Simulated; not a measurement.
## Run report: CH₄Cd, single-point calculation

- system: CH₄Cd
- method: RKS PBE0-D4/def2-TZVP

The geometry comes from this level: r2SCAN-D4/def2-TZVP. Figures and captions count atoms from 1; the log counts them from 0 in places.

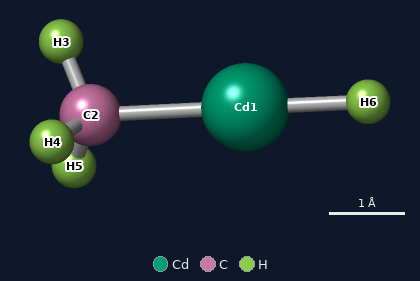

Fig. 1: The input geometry (ball-and-stick view, seen at a tilt; atoms are numbered from 1 in the order of the input). Sticks mark near contacts. Bond lengths as drawn: Cd–H 1.67 Å, C–Cd 2.11 Å and C–H 1.09 Å.

## Summary

| quantity | value |
| --- | --- |
| outcome | converged |
| total energy | −5665.5878 eV |
| mean-field energy | −5665.5237 eV |
| dispersion energy | −0.0642 eV |
| SCF solution under orbital rotations | stable |
| HOMO | −7.24 eV |
| LUMO | −0.36 eV |
| largest force (length of the vector) | 0.108 eV/Å |
| dipole moment | 0.44 D |
| hardware | 4 threads of Arm Neoverse V1, 23 GiB of memory available, shared host |
| wall time | 0.95 s (CPU time 3.3 s) |
| peak memory | 0.15 GiB |

## The input
```yaml
crystal:
  periodic: [false, false, false]
  atoms:
    - {symbol: Cd, position_ang: [-0.006520, 0.004801, -1.320034]}
    - {symbol: C, position_ang: [0.004137, -0.001746, 0.789430]}
    - {symbol: H, position_ang: [-0.446272, 0.914872, 1.176156]}
    - {symbol: H, position_ang: [1.026703, -0.068828, 1.167050]}
    - {symbol: H, position_ang: [-0.561583, -0.852649, 1.175632]}
    - {symbol: H, position_ang: [-0.016464, 0.003549, -2.988243]}
basis:
  gaussian: {orbitals: def2-TZVP, initial_orbitals: start.molden}
hamiltonian: {xc: pbe0, dispersion: d4}
output: {forces: true, orbitals: {seedname: orbitals}}
```

Launch command:
```bash
dft run in.yaml --threads 4 --pin off --events-out ev --progress --plain --max-ram 3916MiB
```

## Log
```
Functional definition: PBE0
  name "PBE0"
  cite "Adamo & Barone, J. Chem. Phys. 110, 6158 (1999) doi:10.1063/1.478522"
  cite "Perdew, Burke & Ernzerhof, Phys. Rev. Lett. 77, 3865 (1996) doi:10.1103/PhysRevLett.77.3865"
  parent pbe
  parameter a = 0.25
  parameter kappa = 0.804
  parameter beta = 0.06672455060314922
  exchange = (1 - a)*pbe_x(kappa = kappa, mu = beta*pi^2/3) + a*exact_x
  correlation = pbe_c(beta = beta)
776 factors; their error is unknown
mean field evaluation 1: about -5665.4212 eV, gradient 3.9e0 eV
mean field evaluation 2: about -5665.4516 eV, gradient 3.1e-2 eV
mean field evaluation 4: about -5665.5236 eV, gradient 1.0e-4 eV
mean field evaluation 8: about -5658.4531 eV, gradient 5.5e1 eV
mean field evaluation 16: about -5665.5235 eV, gradient 3.5e-1 eV
mean field -5665.52363705 eV, -208.2041534317 hartree, gradient 1.2e-5 eV, S^2 0.000000; 1 other end points of the search recorded, 0 dependent functions left out
the calculation of the forces begins
reference -5665.52366769 eV, -208.2041545576 hartree; 15, 15 occupied and 80, 80 virtual orbitals, 776 factors
Total energy: -5665.58782884 eV, -208.2065124367 hartree
Atom 0 at    -0.006520     0.004801    -1.320034 Å, force    -0.003412    -0.015217     0.068333 eV/Å
Atom 1 at     0.004137    -0.001746     0.789430 Å, force    -0.000595     0.000864     0.033072 eV/Å
Atom 2 at    -0.446272     0.914872     1.176156 Å, force     0.004882    -0.007605     0.008728 eV/Å
Atom 3 at     1.026703    -0.068828     1.167050 Å, force    -0.009886     0.002358     0.004240 eV/Å
Atom 4 at    -0.561583    -0.852649     1.175632 Å, force     0.008199     0.013670    -0.006272 eV/Å
Atom 5 at    -0.016464     0.003549    -2.988243 Å, force     0.000812     0.005930    -0.108100 eV/Å
Dipole moment:     0.001007     0.001928     0.090943 e Å
```

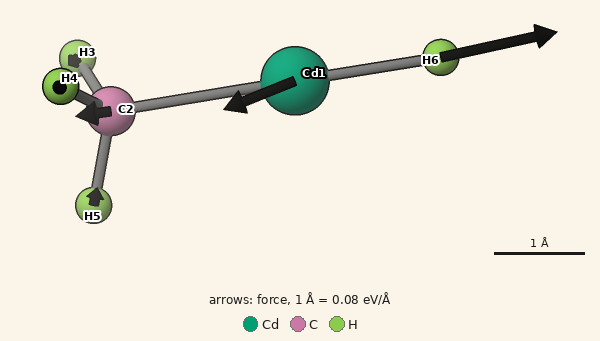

Fig. 2: Forces on the atoms as black arrows (ball-and-stick view, seen at a tilt; atoms are numbered from 1 in the order of the input). The largest act on H6 (0.11 eV/Å); Cd1 (0.07 eV/Å); C2 (0.03 eV/Å). The geometry is not a stationary point of this energy.

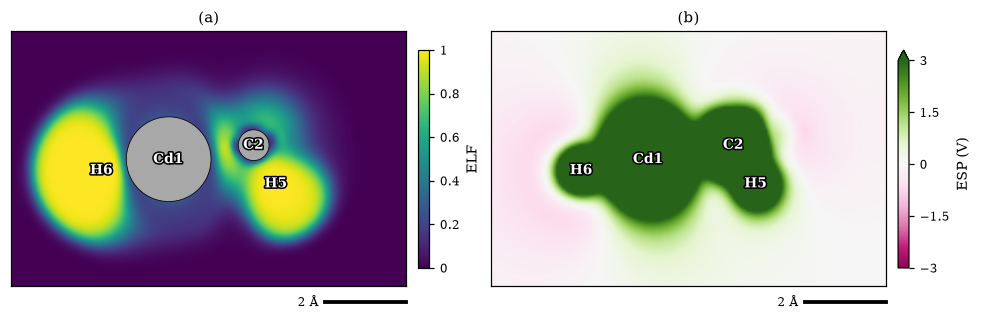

Fig. 3: (a) ELF; (b) molecular electrostatic potential on the plane of atoms Cd1, C2 and H5. Grey discs, where drawn, cover atomic cores. The section cuts through Cd, C and H sites. C–Cd (2.11 Å): the ELF peaks at about 0.90 in the valence shell of C, 0.7 Å from its nucleus, and is about 0.30 at the midpoint. C–H (1.09 Å): the ELF climbs to about 1 towards the hydrogen, as it does in any bond to H (a covalent bond by its length). Cd–H (1.67 Å): the ELF climbs to about 1 towards the hydrogen.

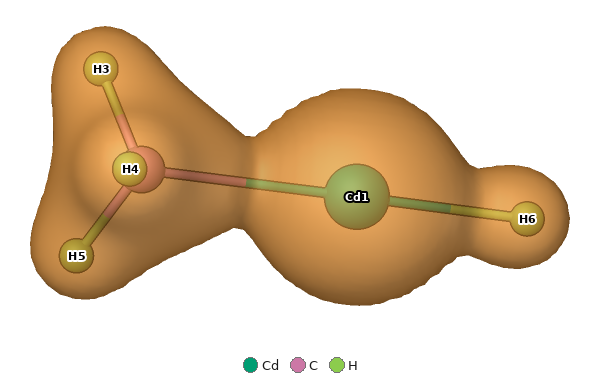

Fig. 4: Isosurface of the electron density at 0.5 e/Å³ (orange), seen at a tilt. At this value the surface is in one piece. On the grid the lowest density along these lines, outside the cores, is 0.7 e/Å³ (C–Cd, 2.11 Å), 1.8 e/Å³ (C–H, 1.09 Å) and 0.75 e/Å³ (Cd–H, 1.67 Å).

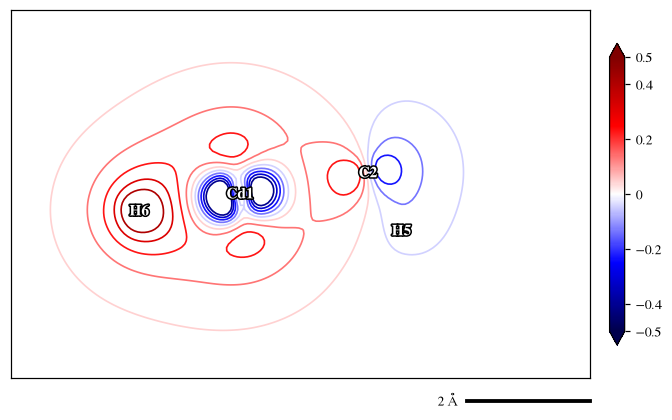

Fig. 5: One frontier orbital on the plane of atoms Cd1, C2 and H5 (values in Å⁻³ᐟ²; the overall sign is arbitrary). The HOMO−1, at −8.88 eV. By Hirshfeld shares it lies mainly on Cd1 (65 %), H6 (25 %) and C2 (10 %).
